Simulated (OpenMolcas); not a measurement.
## Run report: Cr⁴⁺, multiconfigurational calculation

System: Cr⁴⁺, among 3 point charges of −2 e at 1.72 Å, trigonal planar (D3h), whose field is part of the energies.
Method: state-averaged CASSCF, active space 2 electrons in the shell 3d, basis ANO-RCC-VTZP, DKH2 scalar Hamiltonian, spin-orbit coupling by RASSI with atomic mean-field integrals (OpenMolcas).

Input:
```
&GATEWAY
Coord
1

Cr 0.0 0.0 0.0
Basis=ANO-RCC-VTZP
Group=NoSym
NoMove
AngMom=0.0 0.0 0.0
AMFI
XField
3 Angstrom 0
1.720000 0.000000 0.000000 -2.000000
-0.860000 1.489564 0.000000 -2.000000
-0.860000 -1.489564 0.000000 -2.000000
&SEWARD
&RASSCF
FileOrb=start.orb
Symmetry=1
Spin=3
nActEl=2 0 0
Inactive=9
Ras2=5
CIRoot=10 10 1
SDav=10
CIMx=300
Iter=120 100
PrWF=0.3
OrbListing=Nothing
MaxOrb=0
>>> COPY $Project.JobIph JOB001
&RASSCF
FileOrb=start.orb
Symmetry=1
Spin=1
nActEl=2 0 0
Inactive=9
Ras2=5
CIRoot=15 15 1
SDav=15
CIMx=300
Iter=120 100
PrWF=0.3
OrbListing=Nothing
MaxOrb=0
>>> COPY $Project.JobIph JOB002
&RASSI
NrOfJobIphs=2 10 15
1 2 3 4 5 6 7 8 9 10
1 2 3 4 5 6 7 8 9 10 11 12 13 14 15
IphNames
JOB001
JOB002
EJob
SpinOrbit
DIPRint=1.0
SOCoupling=1000.0
Subsets=2
Property=9
'ANGMOM' 1 'ANGMOM' 2 'ANGMOM' 3 'MLTPL  1' 1 'MLTPL  1' 2 'MLTPL  1' 3
'AMFI' 1 'AMFI' 2 'AMFI' 3
SOProperty=3
'ANGMOM' 1 'ANGMOM' 2 'ANGMOM' 3
```

The file start.orb holds starting orbitals from an earlier step. A driver script formed the levels outside the program, from RASSI's spin-orbit matrix and the active-space energies, averaged over the components of each term or state.

Run as:
```bash
OMP_NUM_THREADS=1 MOLCAS_MEM=1689 MOLCAS_PROJECT=a pymolcas a.inp > a.log  # once for each step of the input, in one work folder
```

Log (extracts):
```
--- SEWARD ---
Basis set label: CR.ANO-RCC...6S5P3D2F1G.

      Electronic valence basis set:
      ------------------
      Associated Effective Charge  24.000000 au
      Associated Actual Charge     24.000000 au
      Nuclear Model: Point charge

      Shell  nPrim  nBasis  Cartesian Spherical Contaminant
         s      21       6        X
         p      15       5        X
         d      10       3                 X
         f       6       2                 X
         g       4       1                 X
                  Relativistic Douglas-Kroll-Hess integrals:
                    - DKH order of Hamiltonian: 2
                    - DKH order of Properties : 0
                  Atomic mean-field integrals
--- RASSCF ---
Wave function specifications:
      -----------------------------

      Number of closed shell electrons          18
      Number of electrons in active shells       2
      Max number of holes in RAS1 space          0
      Max nr of electrons in RAS3 space          0
      Number of inactive orbitals                9
      Number of active orbitals                  5
      Number of secondary orbitals              45
      Spin quantum number                      1.0
      State symmetry                             1
Orbital specifications:
      -----------------------

      Symmetry species                           1
                                                 a
      Frozen orbitals                            0
      Inactive orbitals                          9
      Active orbitals                            5
      RAS1 orbitals                              0
      RAS2 orbitals                              5
      RAS3 orbitals                              0
      Secondary orbitals                        45
      Deleted orbitals                           0
      Number of basis functions                 59
      Number of CSFs                            10
      Number of root(s) required                10
      Iter CI   SX   CI       RASSCF       Energy    max ROT     max BLB   max BLB  Level Ln srch  Step   QN
          iter iter root      energy       change     param      element    value   shift minimum  type update
 Nr of preliminary CI iterations:   1
      Total energies have been shifted. Add                -1000.00 au
        1   1   12    0   -52.91823469    0.00E+00  -2.98E-01*   7  21 1 -6.17E-01*  0.00   0.00    SX    NO
        2   1   14    0   -53.35602434   -4.38E-01* -3.37E-02    9  23 1  1.87E-01*  0.13   0.00    SX    NO
        3   1   13    0   -53.37184809   -1.58E-02* -2.44E-02    7  21 1 -3.79E-02*  0.06   0.00    SX    NO
        4   1   12    0   -53.37302782   -1.18E-03* -2.00E-02    9  23 1  1.57E-02*  0.08   0.00    SX    NO
        5   1   11    0   -53.37319507   -1.67E-04*  1.03E-02    8  22 1 -5.51E-03*  0.07   0.66    QN   YES
        6   1   10    0   -53.37325691   -6.18E-05*  1.97E-03    7  21 1 -8.35E-04*  0.07   0.96    QN   YES
        7   1    9    0   -53.37325793   -1.02E-06*  8.00E-04    9  23 1  6.44E-04*  0.07   0.59    LS   YES
        8   1    9    0   -53.37325885   -9.17E-07* -2.40E-04    7  14 1  1.08E-04*  0.07   1.00    QN   YES
        9   1    7    0   -53.37325889   -3.98E-08*  3.70E-05    7  14 1  3.64E-05   0.07   0.91    QN   YES
       10   1    7    0   -53.37325889   -2.64E-09   5.52E-06    7  14 1  1.05E-05   0.07   0.98    QN   YES
      Convergence after 10 iterations
       11   1    7    0   -53.37325889   -1.81E-10   5.52E-06    9  23 1 -2.08E-06   0.07   0.98    QN   YES
      Natural orbitals and occupation numbers for root  1
      sym 1:   0.048633   0.951367  -0.000000   0.951367   0.048633
      Natural orbitals and occupation numbers for root  2
      sym 1:   0.144737   0.144737   0.855263   0.855263   0.000000
      Natural orbitals and occupation numbers for root  3
      sym 1:   0.144737   0.855263   0.855263   0.144737  -0.000000
::    RASSCF root number  1 Total energy:  -1053.42300433
::    RASSCF root number  2 Total energy:  -1053.41708272
::    RASSCF root number  3 Total energy:  -1053.41708272
::    RASSCF root number  4 Total energy:  -1053.39500567
::    RASSCF root number  5 Total energy:  -1053.39500566
::    RASSCF root number  6 Total energy:  -1053.38649386
::    RASSCF root number  7 Total energy:  -1053.38643759
::    RASSCF root number  8 Total energy:  -1053.32524604
::    RASSCF root number  9 Total energy:  -1053.32524604
::    RASSCF root number 10 Total energy:  -1053.26198429
--- RASSCF ---
Wave function specifications:
      -----------------------------

      Number of closed shell electrons          18
      Number of electrons in active shells       2
      Max number of holes in RAS1 space          0
      Max nr of electrons in RAS3 space          0
      Number of inactive orbitals                9
      Number of active orbitals                  5
      Number of secondary orbitals              45
      Spin quantum number                      0.0
      State symmetry                             1
Orbital specifications:
      -----------------------

      Symmetry species                           1
                                                 a
      Frozen orbitals                            0
      Inactive orbitals                          9
      Active orbitals                            5
      RAS1 orbitals                              0
      RAS2 orbitals                              5
      RAS3 orbitals                              0
      Secondary orbitals                        45
      Deleted orbitals                           0
      Number of basis functions                 59
      Number of CSFs                            15
      Number of root(s) required                15
      Iter CI   SX   CI       RASSCF       Energy    max ROT     max BLB   max BLB  Level Ln srch  Step   QN
          iter iter root      energy       change     param      element    value   shift minimum  type update
 Nr of preliminary CI iterations:   1
      Total energies have been shifted. Add                -1000.00 au
        1   1   12    0   -53.28938082    0.00E+00  -1.59E-02   10  27 1 -8.12E-03*  0.07   0.00    SX    NO
        2   1   11    0   -53.28989971   -5.19E-04* -8.11E-03    7  23 1 -8.18E-03*  0.06   0.00    SX    NO
        3   1   11    0   -53.28994976   -5.00E-05* -6.58E-03    8  22 1  2.47E-03*  0.06   0.00    SX    NO
        4   1   10    0   -53.28995972   -9.96E-06* -5.26E-03    7  23 1 -1.30E-03*  0.06   0.00    SX    NO
        5   1   10    0   -53.28996249   -2.77E-06* -2.26E-03   12  15 1 -6.97E-04*  0.06   0.57    LS   YES
        6   1    9    0   -53.28996636   -3.87E-06*  3.37E-04    9  21 1 -2.07E-04*  0.06   1.01    QN   YES
        7   1    9    0   -53.28996642   -6.06E-08*  1.29E-04    9  21 1  1.00E-04*  0.06   0.64    QN   YES
        8   1    6    0   -53.28996644   -2.74E-08*  4.12E-06    8  10 1  3.52E-06   0.06   1.00    QN   YES
        9   1    5    0   -53.28996644   -3.77E-11  -1.44E-06    7  23 1 -1.19E-06   0.06   0.78    QN   YES
      Convergence after  9 iterations
       10   1    5    0   -53.28996644   -3.41E-12  -1.44E-06    8  10 1  4.44E-07   0.06   0.78    QN   YES
      Natural orbitals and occupation numbers for root  1
      sym 1:   0.019521   1.783224   0.019521   0.088867   0.088867
      Natural orbitals and occupation numbers for root  2
      sym 1:   0.841252   0.158748   0.841252   0.158748   0.000000
      Natural orbitals and occupation numbers for root  3
      sym 1:   0.158929   0.841252   0.841252   0.000000   0.158567
::    RASSCF root number  1 Total energy:  -1053.34762620
::    RASSCF root number  2 Total energy:  -1053.34692901
::    RASSCF root number  3 Total energy:  -1053.34692901
::    RASSCF root number  4 Total energy:  -1053.34438261
::    RASSCF root number  5 Total energy:  -1053.34438261
::    RASSCF root number  6 Total energy:  -1053.30995965
::    RASSCF root number  7 Total energy:  -1053.30231028
::    RASSCF root number  8 Total energy:  -1053.30231028
::    RASSCF root number  9 Total energy:  -1053.29630965
::    RASSCF root number 10 Total energy:  -1053.29630964
::    RASSCF root number 11 Total energy:  -1053.27436208
::    RASSCF root number 12 Total energy:  -1053.27429338
::    RASSCF root number 13 Total energy:  -1053.22633212
::    RASSCF root number 14 Total energy:  -1053.22633212
::    RASSCF root number 15 Total energy:  -1053.11072799
--- RASSI ---
SPIN-FREE ENERGIES:
  (Shifted by EMIN (a.u.) =      -1053.4230043292)

 SF State       Relative EMIN(au)   Rel lowest level(eV)    D:o, cm**(-1)      L_eff

     1             0.0000000000        0.0000000000              0.0000         2.9
     2             0.0059216073        0.1611351438           1299.6426         2.9
     3             0.0059216087        0.1611351806           1299.6429         2.9
     4             0.0279986639        0.7618824574           6144.9964         3.0
     5             0.0279986708        0.7618826454           6144.9980         3.0
     6             0.0365104651        0.9935003682           8013.1209         3.0
     7             0.0365667408        0.9950317082           8025.4720         3.0
    11             0.0753781250        2.0511432729          16543.5862         3.2
    12             0.0760753167        2.0701148266          16696.6021         2.5
    13             0.0760753176        2.0701148523          16696.6023         2.5
    14             0.0786217227        2.1394060626          17255.4736         3.1
    15             0.0786217231        2.1394060757          17255.4737         3.1
     8             0.0977582843        2.6601384325          21455.4634         1.3
     9             0.0977582873        2.6601385148          21455.4641         1.3
    16             0.1130446752        3.0761023194          24810.4384         3.1
    17             0.1206940443        3.2842522563          26489.2809         3.1
    18             0.1206940468        3.2842523252          26489.2814         3.1
    19             0.1266946788        3.4475378414          27806.2679         3.7
    20             0.1266946846        3.4475379989          27806.2692         3.7
    21             0.1486422487        4.0447616408          32623.2027         4.0
    22             0.1487109500        4.0466310994          32638.2809         4.0
    10             0.1610200407        4.3815785198          35339.8141         1.2
    23             0.1966722078        5.3517234092          43164.5603         4.0
    24             0.1966722078        5.3517234092          43164.5603         4.0
    25             0.3122763413        8.4974721390          68536.7349         0.3
     Dipole printing threshold changed to   1.00000000E+00

++ Dipole transition strengths (spin-free states):
   -----------------------------------------------
     for osc. strength at least  1.00000000E+00

  ( Max oscillator strength is only    2.6118944087736744E-006 )
--
Eigenvalues of complex Hamiltonian:
   -----------------------------------
  (Shifted by EMIN (a.u.) =      -1053.4230043292)

 SO State       Relative EMIN(au)   Rel lowest level(eV)    D:o, cm**(-1)     J-value

     1            -0.0009873897        0.0000000000              0.0000         2.5
     2            -0.0004902434        0.0135280386            109.1110         2.7
     3            -0.0004902433        0.0135280416            109.1110         2.7
     4             0.0051778404        0.1677644574           1353.1116         2.9
     5             0.0060690429        0.1920153125           1548.7079         3.5
     6             0.0062491540        0.1969163858           1588.2378         3.2
     7             0.0062491552        0.1969164193           1588.2380         3.2
     8             0.0065193218        0.2042680261           1647.5327         2.8
     9             0.0065193217        0.2042680242           1647.5327         2.8
    10             0.0265565693        0.7495093082           6045.2003         2.6
    11             0.0265565693        0.7495093080           6045.2003         2.6
    12             0.0278306823        0.7841796870           6324.8357         2.5
    13             0.0278306888        0.7841798642           6324.8371         2.5
    14             0.0292836756        0.8237176504           6643.7309         2.3
    15             0.0292852884        0.8237615369           6644.0849         2.3
    16             0.0344707322        0.9648646498           7782.1582         1.9
    17             0.0344707325        0.9648646580           7782.1583         1.9
    18             0.0367188080        1.0260379099           8275.5538         2.1
    19             0.0367734791        1.0275255848           8287.5528         2.0
    20             0.0387639388        1.0816887547           8724.4082         1.6
    21             0.0387639388        1.0816887547           8724.4082         1.6
    22             0.0754168903        2.0790663746          16768.8012         3.1
    23             0.0760904339        2.0973944295          16916.6269         1.7
    24             0.0760904348        2.0973944539          16916.6271         1.7
    25             0.0786233446        2.1663184392          17472.5366         3.0
    26             0.0786233451        2.1663184527          17472.5367         3.0
    27             0.0968689885        2.6628077032          21476.9925         1.3
    28             0.0969902769        2.6661081299          21503.6123         1.3
    29             0.0977053327        2.6855657883          21660.5489         1.6
    30             0.0977053357        2.6855658693          21660.5495         1.6
    31             0.0985873839        2.7095676235          21854.1367         1.3
    32             0.0985873838        2.7095676230          21854.1367         1.3
    33             0.1131301362        3.1052960733          25045.9019         3.0
    34             0.1207926926        3.3138048578          26727.6387         3.0
    35             0.1207926951        3.3138049258          26727.6392         3.0
    36             0.1267613388        3.4762199947          28037.6051         3.2
    37             0.1267613446        3.4762201521          28037.6064         3.2
    38             0.1486606739        4.0721312607          32843.9536         2.8
    39             0.1487293671        4.0740004979          32859.0300         2.8
    40             0.1610422199        4.4090502909          35561.3888         1.7
    41             0.1610657403        4.4096903133          35566.5510         1.5
Weights of the five most important spin-orbit-free states for each spin-orbit state.

 SO State  Total energy (au)           Spin-free states, spin, and weights
 -------------------------------------------------------------------------------------------------------
    1        -0.000987       1 1.0  0.8633    2 1.0  0.0682    3 1.0  0.0682   16 0.0  0.0002   11 0.0  0.0001
    2        -0.000490       1 1.0  0.9311    2 1.0  0.0683   15 0.0  0.0003    4 1.0  0.0001    5 1.0  0.0001
    3        -0.000490       1 1.0  0.9311    3 1.0  0.0683   14 0.0  0.0003    4 1.0  0.0001    5 1.0  0.0001
    4         0.005178       2 1.0  0.5000    3 1.0  0.5000    8 1.0  0.0000    9 1.0  0.0000    5 1.0  0.0000
    5         0.006069       2 1.0  0.4313    3 1.0  0.4313    1 1.0  0.1365   11 0.0  0.0008   16 0.0  0.0000
    6         0.006249       2 1.0  0.9258    1 1.0  0.0685    4 1.0  0.0027    5 1.0  0.0027   17 0.0  0.0001
    7         0.006249       3 1.0  0.9258    1 1.0  0.0685    4 1.0  0.0027    5 1.0  0.0027   18 0.0  0.0001
    8         0.006519       3 1.0  0.4971    2 1.0  0.4971    5 1.0  0.0053   12 0.0  0.0005    6 1.0  0.0000
    9         0.006519       3 1.0  0.4971    2 1.0  0.4971    4 1.0  0.0053   13 0.0  0.0005    6 1.0  0.0000
   10         0.026557       4 1.0  0.4967    5 1.0  0.4967    3 1.0  0.0058   14 0.0  0.0008    8 1.0  0.0001
   11         0.026557       4 1.0  0.4967    5 1.0  0.4967    2 1.0  0.0058   15 0.0  0.0008    9 1.0  0.0001
   12         0.027831       4 1.0  0.9560    6 1.0  0.0192    7 1.0  0.0190    3 1.0  0.0027    2 1.0  0.0027
```

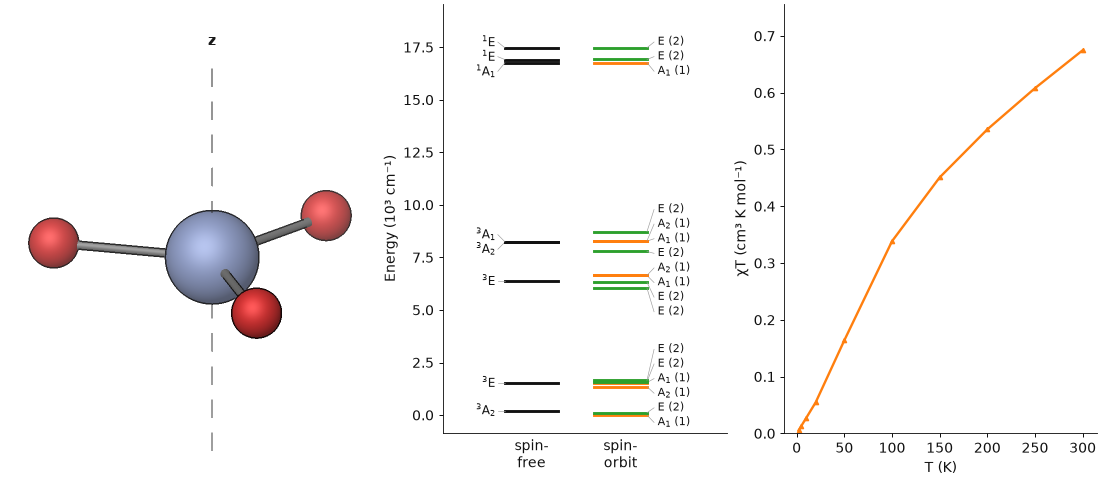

**Figure 1.** Cr⁴⁺ (3d²) among 3 point charges of −2 e at 1.72 Å, arranged as: trigonal planar (D3h), with its levels and susceptibility. Labels give the representation in O, Td, D4 or D3 as the site allows (double group for half-integer spin) where it could be assigned and, in brackets, the degeneracy; spin-free states, where drawn, share the zero of the spin-orbit levels. Powder susceptibility by Van Vleck's formula. The ground level is A₁, non-degenerate, 100 % from states of spin multiplicity 3. The next level lies at 109 cm⁻¹ (E). The lowest spin-free state is ³A₂, from the free-ion F term; of the same spin there follow at 1,300 cm⁻¹ (³E), 6,140 cm⁻¹ (³E) and 8,010 cm⁻¹ (³A₂) above it. χT is 0.00546 cm³ K mol⁻¹ at 2 K and 0.675 at 300 K, an effective moment of 2.32 μB.

Results in brief:

```
                                 quantity                                                                 value
                                  outcome                                                             converged
      energy of the lowest spin-free term                                                   −1053.42300 hartree
    energy of the lowest spin-orbit level                                                   −1053.42399 hartree
largest spread among components of a term                                                              0.0 cm⁻¹
                                 hardware  1 thread of Arm Neoverse V1, 24 GiB of memory available, shared host
                                wall time                                                                 6.1 s
```

Notes:

Without dynamic correlation the splittings between terms come out too large, often by 20 to 50 %. Limits: point charges lack covalency, field too small at true ligand charges.
